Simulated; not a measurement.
# Sn₂Pt: zone-centre modes as displacements

Sn₂Pt, cubic, space group Fm3̄m (No. 225), a = 6.454 Å. The arrows show how the atoms move in two of the vibrations at the zone centre; half a period later all arrows turn round. Modes computed with PBEsol by linear response, at the computed lattice constants.

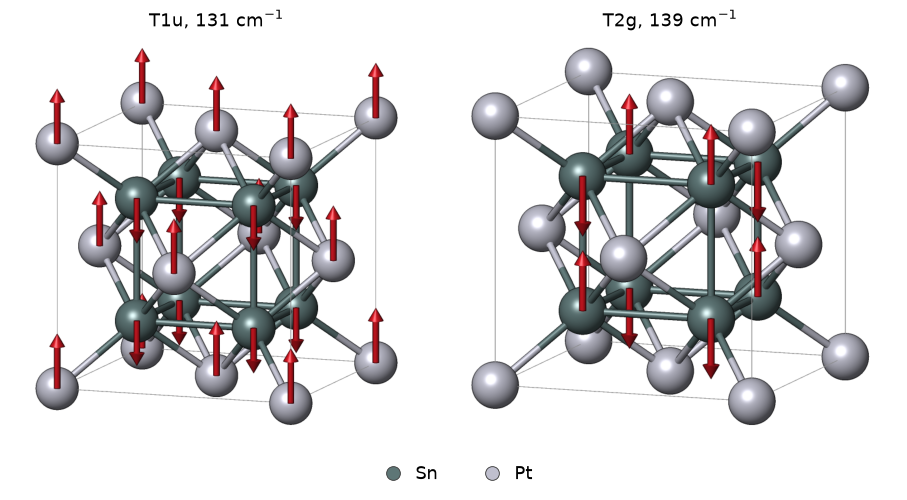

- The T1u mode at 131 cm⁻¹ is threefold, so the motion can also point elsewhere; in it Pt has 55 % of the kinetic energy.
- The T2g mode at 139 cm⁻¹ is threefold, so the motion can also point elsewhere; in it the Pt atom stays at rest and the Sn atoms move.

Measured cost: 20 s on 4 threads of Intel Xeon Platinum 8488C (Sapphire Rapids), shared host (DFPT phonons, PBEsol, Sn2Pt, 3 atoms, k-mesh 12×12×12, cutoff 420 eV).
